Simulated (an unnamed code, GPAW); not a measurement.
# Mg3Te2 (model structure): convergence and level of theory in optics

How far do the settings move the optical read-outs of Mg3Te2 (model structure)? The structure is a model built here, which may or may not match a known phase. It was built so: All Ni replaced by Mg and Se replaced by Te in the R32 structure of Ni3Se2. The cell is first relaxed with the unnamed code.

Calculated with GPAW 26.7.0; DFT, revPBE, plane-wave PAW (GPAW data sets), scalar-relativistic, RPA, optical limit.

### 1. Set-up

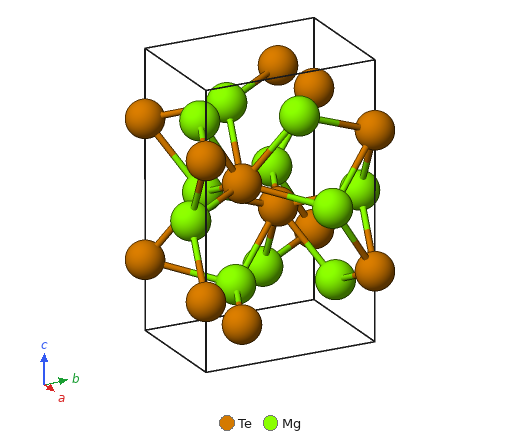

Start, viewed slightly off an axis; tellurium orange, magnesium green. This picture shows the conventional cell, with its axes. Some periodic images of atoms are drawn too.

### 2. Relaxation

Spectra hang on bond lengths, so the cell is first brought to its minimum.

This step: DFT, revPBE, plane-wave PAW, default files, scalar-relativistic, relaxation (unnamed code).

The input, input.yaml:

```yaml
crystal:
  lattice:
    - [3.4008450593, 1.9634788104, 2.72965726]
    - [-3.4008450593, 1.9634788104, 2.72965726]
    - [0.0, -3.9269576209, 2.72965726]
  atoms:
    - { symbol: Te, position: [0.75, 0.75, 0.75] }
    - { symbol: Te, position: [0.25, 0.25, 0.25] }
    - { symbol: Mg, position: [0.25, 0.75, 0.5] }
    - { symbol: Mg, position: [0.75, 0.5, 0.25] }
    - { symbol: Mg, position: [0.5, 0.25, 0.75] }
kpoints:
  mp_grid: { grid: [5, 5, 5] }
scf:
  occupations: { method: fermi_dirac, width: 0.05 }
hamiltonian:
  xc: revpbe
output:
  forces: true
  stress: true
relax:
  f_tol: 0.02
  max_steps: 50
  cell: {}
```

Started as:

```console
$ dft run input.yaml --threads 1 --pin off --max-ram 4096MiB --backend cpu --events-out ev --progress --plain --runs-dir out
```

Numbers of over 12 decimals in the logs are rounded to 6 here.

What it wrote:

```text
Engine: dft, aarch64-unknown-linux-gnu
Pseudopotentials: kind: paw
Pseudopotential: Te, paw, valence charge 16, recommended cutoff 420 eV (normal), Te.paw
Pseudopotential: Mg, paw, valence charge 10, recommended cutoff 420 eV (normal), Mg.paw
Functional definition: revPBE
  parameter kappa = 1.245
  parameter beta = 0.066725
  exchange = pbe_x(kappa = kappa, mu = beta*pi^2/3)
[...]
cell:  # Å, volume = 163.3778 Å³
    - [3.713903, 2.144223, 3.419333]
    - [-3.713903, 2.144223, 3.419333]
    - [-2.1444366594594676e-17, -4.288446, 3.419333]
  atoms:
    - { symbol: Te, position: [0.728298, 0.728298, 0.728298] }
    - { symbol: Te, position: [0.271702, 0.271702, 0.271702] }
    - { symbol: Mg, position: [0.234685, 0.765315, 0.5] }
    - { symbol: Mg, position: [0.765315, 0.500000, 0.234685] }
    - { symbol: Mg, position: [0.500000, 0.234685, 0.765315] }
[key lines of the parts left out:]
SCF converged after 7 iterations
Free energy (F): -19751.527551 eV
Fermi energy:    6.490913 eV
P = ⅓ Tr σ = 0.0009 GPa (0.009 kbar)
```

Run time: 89 s. Hardware: 1 thread of Arm Neoverse V2, shared host; peak memory 0.39 GiB.

Step by step:

```
step  energy less that of the first step (eV)  largest force component (eV/Å)  pressure (GPa)  volume (Å³)
   1                                   0.0000                          1.8077           21.88       109.36
   2                                  -1.6604                          0.3145            9.58       125.44
   3                                  -2.2679                          0.0792            3.85       140.86
   4                                  -2.4512                          0.0290            0.76       154.31
   5                                  -2.4617                          0.0225            0.02       158.24
   6                                  -2.4621                          0.0115           -0.03       158.41
   7                                  -2.4624                          0.0011            0.00       158.26
  8*                                  -2.5043                          0.0005            0.54       158.26
   9                                  -2.5181                          0.0330            0.25       161.12
  10                                  -2.5262                          0.0341           -0.10       163.56
  11                                  -2.5274                          0.0091           -0.05       163.93
  12                                  -2.5277                          0.0016            0.00       163.38
 13*                                  -2.5281                          0.0015            0.00       163.38
```

Relaxation steps marked * repeat the geometry before them on a plane-wave basis chosen anew for their cell, so energy and pressure can jump there.

The run keeps the 6 symmetry operations that it works with, so distortions that break them were not tested.

```csv
cell as run,before,after,change
a (Å),4.782,5.485,+14.7 %
b (Å),4.782,5.485,+14.7 %
c (Å),4.782,5.485,+14.7 %
α (°),90.65,85.24,-6.0 %
β (°),90.65,85.24,-6.0 %
γ (°),90.65,85.24,-6.0 %
volume (Å³/atom),21.87,32.68,+49.4 %
```

The atoms that moved most (Å, as changes of fractional coordinates times the final cell):

| atom | dx | dy | dz | length |
| --- | --- | --- | --- | --- |
| Te2 | 0.000 | 0.000 | 0.223 | 0.223 |
| Te1 | 0.000 | 0.000 | -0.223 | 0.223 |
| Mg4 | 0.057 | 0.099 | 0.000 | 0.114 |
| Mg5 | 0.057 | -0.099 | 0.000 | 0.114 |
| Mg3 | -0.114 | 0.000 | 0.000 | 0.114 |

Final coordinates:

```xyz
5
Lattice="3.7139 2.1442 3.4193 -3.7139 2.1442 3.4193 0.0000 -4.2884 3.4193" Properties=species:S:1:pos:R:3 pbc="T T T"
Te    0.0000    0.0000    7.4709
Te    0.0000    0.0000    2.7871
Mg   -1.9707    0.0000    5.1290
Mg    0.9854    1.7067    5.1290
Mg    0.9854   -1.7067    5.1290
```

The relaxation ends with a largest force component of 0.0015 eV/Å and a pressure of 0.00 GPa.

### 3. Ground state

First the ground state: is it a metal or has it a gap?

This step: DFT, revPBE, plane-wave PAW (GPAW data sets), scalar-relativistic, ground state (GPAW 26.7.0).

The input, gs.py:

```python
from ase import Atoms
from ase.dft.bandgap import bandgap
from gpaw import GPAW, PW, FermiDirac

atoms = Atoms(['Te', 'Te', 'Mg', 'Mg', 'Mg'],
              cell=[[3.713902877714, 2.144222826166, 3.419333338083],
                    [-3.713902877714, 2.144222826166, 3.419333338083],
                    [0.000000000000, -4.288445652411, 3.419333338033]],
              scaled_positions=[[0.728297599300, 0.728297599300, 0.728297599300],
                                [0.271702400700, 0.271702400700, 0.271702400700],
                                [0.234684733600, 0.765315266400, 0.500000000000],
                                [0.765315266400, 0.500000000000, 0.234684733600],
                                [0.500000000000, 0.234684733600, 0.765315266400]],
              pbc=[True, True, True])
atoms.calc = GPAW(mode=PW(450), xc='revPBE', kpts={'size': (4, 4, 4), 'gamma': True},
                  occupations=FermiDirac(0.05), maxiter=150, txt='gs.txt')
print('energy (eV)', atoms.get_potential_energy())
print('Fermi level (eV)', atoms.calc.get_fermi_level())
print('valence electrons', atoms.calc.get_number_of_electrons())
print('gap (eV)', bandgap(atoms.calc, output=None)[0])
print('direct gap (eV)', bandgap(atoms.calc, direct=True, output=None)[0])
atoms.calc.write('gs.gpw')
```

Started as:

```console
$ OMP_NUM_THREADS=1 python gs.py
```

What it wrote:

```text
__  _  _
 | _ |_)|_||  |
 |__||  | ||/\| - 26.7.0

Versions:
  Python: 3.12.14
  ASE:    3.29.0
  Numpy:  2.5.5
  Scipy:  1.18.1
  Libxc:  7.0.0

Input parameters:
  mode=PW(ecut=450.000000),
  kpts=MonkhorstPack(size=(4, 4, 4), gamma=True),
  maxiter=150,
  occupations=Occupations(name='fermi-dirac', width=0.05, fixmagmom=False),
  xc=XC(name='revPBE')

Diagonalizing LCAO Hamiltonian
Converting LCAO to pw mode

[...]
| band index |      eig [eV] | occ [0-2] |
|          0 |       -73.301 |     2.000 |
|        ... |               |           |
|         15 |        -0.380 |     2.000 |
|         16 |        -0.189 |     2.000 |
[...]
|         28 |         8.220 |     0.000 |
|         29 |         8.220 |     0.000 |

No gap
No difference between direct/indirect transitions

--- standard output ---
energy (eV) -11.583155
Fermi level (eV) 4.269260
valence electrons 42.0
gap (eV) 0.0
direct gap (eV) 0.0
[key lines of the parts left out:]
Converged in 10 steps
Free energy:     -11.597717
dipole moment: (-0.000000, 0.000000, -0.000290)  # |e|*Ang
```

Read-outs, printed or worked out from the files:

| Quantity | Value |
| --- | --- |
| energy | -11.58 eV |
| Fermi energy | 4.269 eV |
| electrons | 42 |

There are states at the Fermi level within the smearing, so the occupations stay smeared and the carriers get a Drude term.

### 4. Bands for the response

The response needs many more empty bands than the density does.

This step: DFT, revPBE, plane-wave PAW (GPAW data sets), scalar-relativistic, bands at fixed density (GPAW 26.7.0).

The input, nscf.py:

```python
from ase.dft.bandgap import bandgap
from gpaw import GPAW, FermiDirac

calc = GPAW('gs.gpw').fixed_density(kpts={'size': (6, 6, 6), 'gamma': True}, nbands=79, convergence={'bands': 73},
                                    occupations=FermiDirac(0.05), txt='nscf.txt')
print('gap (eV)', bandgap(calc, output=None)[0])
print('direct gap (eV)', bandgap(calc, direct=True, output=None)[0])
print('top band over the Fermi level (eV)', min(calc.get_eigenvalues(kpt=k)[72] for k in range(len(calc.get_ibz_k_points()))) - calc.get_fermi_level())
calc.write('full.gpw', mode='all')
```

Started as:

```console
$ OMP_NUM_THREADS=1 python nscf.py
```

What it wrote:

```text
Diagonalizing LCAO Hamiltonian
Converting LCAO to pw mode
convergence criteria:
- Maximum integral of absolute [eigenst]ate change: 4e-08 eV^2 / valence electron
maximum number of iterations: 150

SCF iterations
|iter     |      energy | eigst |  dens |
|iter:   1||             | +3.55 |       |
|iter:   2||             | +2.74 |       |
|iter:   3||             | +2.07 |       |
[...]
|iter:  27||             | -6.69 |       |
|iter:  28||             | -7.15 |       |
|iter:  29||             | -7.51c|       |
SCF steps: 29
  __  _  _
 | _ |_)|_||  |
 |__||  | ||/\| - 26.7.0

Versions:
  Python: 3.12.14
  ASE:    3.29.0
  Numpy:  2.5.5
  Scipy:  1.18.1
  Libxc:  7.0.0

Input parameters:
  mode=PW(ecut=450.000000),
  convergence={'bands': 73},
  gpts=array([27, 27, 27]),
  kpts=MonkhorstPack(size=(6, 6, 6), gamma=True),
  maxiter=150,
  nbands=79,
  occupations=Occupations(name='fermi-dirac', width=0.05, fixmagmom=False),
  parallel={},
  xc=XC(name='revPBE')

--- standard output ---
gap (eV) 0.0
direct gap (eV) 0.0
top band over the Fermi level (eV) 19.996741
```

### 5. Dielectric function, RPA

Transitions between filled and empty bands, summed over the zone, give the optical response, so mesh, band count and broadening shape it.

The induced potential is part of this response.

This step: DFT, revPBE, plane-wave PAW (GPAW data sets), scalar-relativistic, RPA, optical limit (GPAW 26.7.0).

The input, df.py:

```python
from gpaw.response.df import DielectricFunction

df = DielectricFunction('full.gpw', frequencies={'type': 'nonlinear', 'domega0': 0.03, 'omega2': 8},
                        ecut=30,
                        eta=0.05,
                        nbands=73,
                        rate=0.05,
                        txt='df.txt')
for direction in ['x', 'z']:
    df.get_dielectric_function(xc='RPA', direction=direction, filename=f'df_{direction}.csv')
```

Started as:

```console
$ OMP_NUM_THREADS=1 python df.py
```

What it wrote:

```text
Using integrator: PointIntegrator
NonLinearFrequencyDescriptor(from 0.000 to 100.485 eV, 541 points)
Nonperiodic BCs:  [False False False]
Using integrator: PointIntegrator
NonLinearFrequencyDescriptor(from 0.000 to 100.485 eV, 541 points)
Nonperiodic BCs:  [False False False]
Using integrator: PointIntegrator

Calculating chi0 body with:
    Ground state adapter containing:
    Number of spins: 1
    Number of kpoints: 216
    Number of irreducible kpoints: 32
    Number of completely occupied states: 20
    Number of partially occupied states: 23

[...]
Integral kind: spectral function wings

Calculating drude chi0 with:
    Number of frequency points:541
    Plasma frequency decay rate: 0.05 eV

    Ground state adapter containing:
    Number of spins: 1
    Number of kpoints: 216
    Number of irreducible kpoints: 32
    Number of completely occupied states: 20
    Number of partially occupied states: 23

Symmetries of q_c:
    Direct symmetries (Uq -> q): 6
    Indirect symmetries (TUq -> q): 6
In total 12 allowed symmetries.

32 groups of equivalent kpoints. 85.185185% reduction.

Integral kind: intraband
Plasma frequency:
[[4.75-0.j 0.  +0.j 0.  +0.j]
 [0.  +0.j 4.75-0.j 0.  -0.j]
 [0.  +0.j 0.  -0.j 4.55+0.j]]
```

Numbers from this step:

- centre of weight of the strongest loss peak in the window: 12.37 eV

The Im ε has structure finer than the step of the table below, so its rows give means over 1 eV, whole bins alone (the curve runs from 0.305 to 19.9 eV). Peaks (eV: height): E ∥ x 0.9: 12.5, 1.2: 17.5, 1.5: 8.85, 1.9: 7.51, 3.3: 8.74, 4.7: 6.90; E ∥ z 1.1: 23.1, 1.7: 8.72, 3.5: 8.39.

Sum at mesh points, not converged in k. The Im ε by photon energy; means over each step:

```
photon energy (eV)  E ∥ x  E ∥ z
                 1   13.9   13.2
                 2   4.95   4.90
                 3   5.04   3.90
                 4   5.56   6.21
                 5   5.68   5.06
                 6   3.07   3.66
                 7   2.63   2.61
                 8   1.87   1.37
                 9   1.14  0.941
                10  0.664  0.616
                11  0.455  0.505
                12  0.371  0.414
                13  0.315  0.328
                14  0.259  0.283
                15  0.266  0.289
                16  0.239  0.246
                17  0.227  0.229
                18  0.221  0.203
                19  0.208  0.204
```

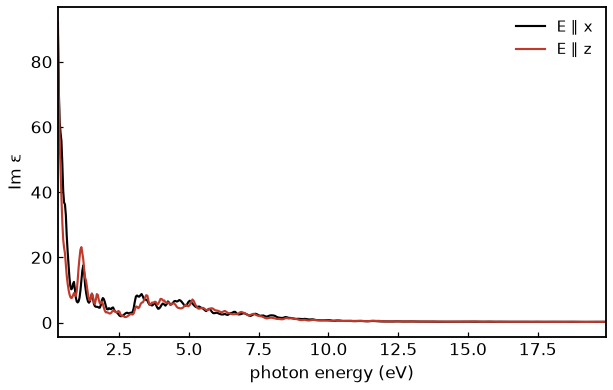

Im ε against photon energy.

### 6. ALDA kernel

The adiabatic LDA kernel adds short-range exchange and correlation to the response; in crystals it binds no excitons.

This step: DFT, revPBE, plane-wave PAW (GPAW data sets), scalar-relativistic, linear-response TDDFT with the ALDA kernel, optical limit (GPAW 26.7.0).

Changes to df.py since step 5:

```diff
@@ -8,3 +8,3 @@
                         txt='df.txt')
-for direction in ['x', 'z']:
-    df.get_dielectric_function(xc='RPA', direction=direction, filename=f'df_{direction}.csv')
+for direction in ['x']:
+    df.get_dielectric_function(xc='ALDA', direction=direction, filename=f'df_{direction}.csv')
```

Started as:

```console
$ OMP_NUM_THREADS=1 python df.py
```

What it wrote:

```text
Using integrator: PointIntegrator
NonLinearFrequencyDescriptor(from 0.000 to 100.485 eV, 541 points)
Nonperiodic BCs:  [False False False]
Using integrator: PointIntegrator
NonLinearFrequencyDescriptor(from 0.000 to 100.485 eV, 541 points)
Nonperiodic BCs:  [False False False]
Using integrator: PointIntegrator

Calculating chi0 body with:
    Ground state adapter containing:
    Number of spins: 1
    Number of kpoints: 216
    Number of irreducible kpoints: 32
    Number of completely occupied states: 20
    Number of partially occupied states: 23

[...]
Integral kind: spectral function wings

Calculating drude chi0 with:
    Number of frequency points:541
    Plasma frequency decay rate: 0.05 eV

    Ground state adapter containing:
    Number of spins: 1
    Number of kpoints: 216
    Number of irreducible kpoints: 32
    Number of completely occupied states: 20
    Number of partially occupied states: 23

Symmetries of q_c:
    Direct symmetries (Uq -> q): 6
    Indirect symmetries (TUq -> q): 6
In total 12 allowed symmetries.

32 groups of equivalent kpoints. 85.185185% reduction.

Integral kind: intraband
Plasma frequency:
[[4.75-0.j 0.  +0.j 0.  +0.j]
 [0.  +0.j 4.75-0.j 0.  -0.j]
 [0.  +0.j 0.  -0.j 4.55+0.j]]
```

Numbers from this step:

- centre of weight of the strongest loss peak in the window: 12.49 eV

The Im ε has structure finer than the step of the table below, so its rows give means over 1 eV, whole bins alone (the curve runs from 0.305 to 19.9 eV). Peaks (eV: height): base run 0.9: 12.5, 1.2: 17.5, 1.5: 8.85, 1.9: 7.51, 3.3: 8.74, 4.7: 6.90; ALDA kernel 0.9: 12.5, 1.2: 17.7, 1.5: 8.80, 1.9: 7.54, 3.3: 9.12, 4.7: 7.28.

The runs together. The Im ε by photon energy; means over each step:

```
photon energy (eV)  base run  ALDA kernel
                 1      13.9         13.9
                 2      4.95         4.98
                 3      5.04         5.20
                 4      5.56         5.84
                 5      5.68         5.97
                 6      3.07         3.25
                 7      2.63         2.77
                 8      1.87         1.89
                 9      1.14         1.12
                10     0.664        0.658
                11     0.455        0.464
                12     0.371        0.381
                13     0.315        0.325
                14     0.259        0.277
                15     0.266        0.285
                16     0.239        0.254
                17     0.227        0.240
                18     0.221        0.232
                19     0.208        0.210
```

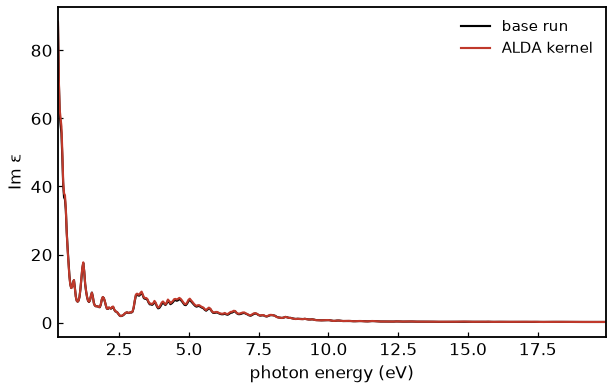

Im ε, plotted against photon energy.

The centre of weight of the strongest loss peak goes from 12.4 to 12.5 eV.

(Part 1 of 2 ends here.)

[Machine, clock and banner lines and Python warnings are left out of the logs.]

[Logs are printed without paths, hosts, clocks, repeated set-up lines and the standing remarks that a program may print on its own settings, such as how far it seeks lower states.]

[Hosts, paths, dates, database ids (printed as entryN), source tags and the programs' standing remarks are cut or masked in the printed files.]
